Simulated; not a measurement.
# Hf: crystal structure

Hf, hexagonal, space group P6/mmm (No. 191), with a = 4.918 Å and c = 3.062 Å. This is the relaxed structure, by PBEsol.

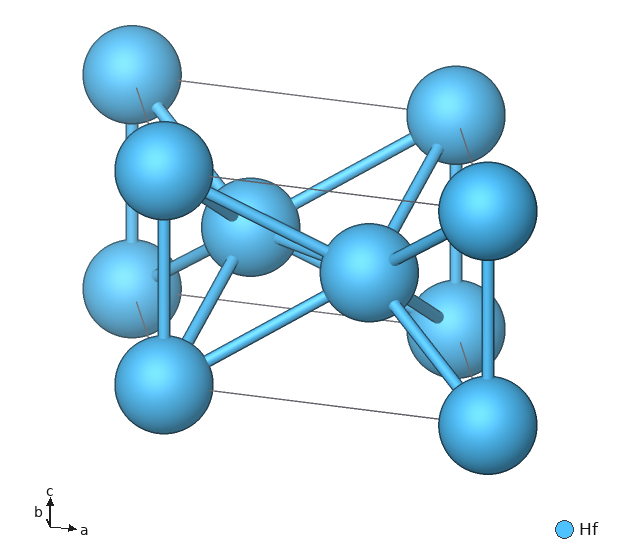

Of the 3 Hf atoms in the cell, 2 have 11 Hf neighbours, three at 2.84 Å and eight at 3.06–3.23 Å. The other 1 has fourteen Hf neighbours, two at 3.06 Å and twelve at 3.23 Å.

With 3 formula units in a cell of 64.1 Å³ the density is 13.86 g/cm³. Hf normally takes another structure (P6₃/mmc).

The underlying crystal structure is not the ambient form of Hf, or its cell was measured under non-ambient conditions.

Cost of the run (cell relaxation, PBEsol, Hf, 3 atoms, k-mesh 12×12×16, cutoff 420 eV): 14 s of wall time on 8 threads of Intel Xeon Platinum 8488C (Sapphire Rapids), shared host.
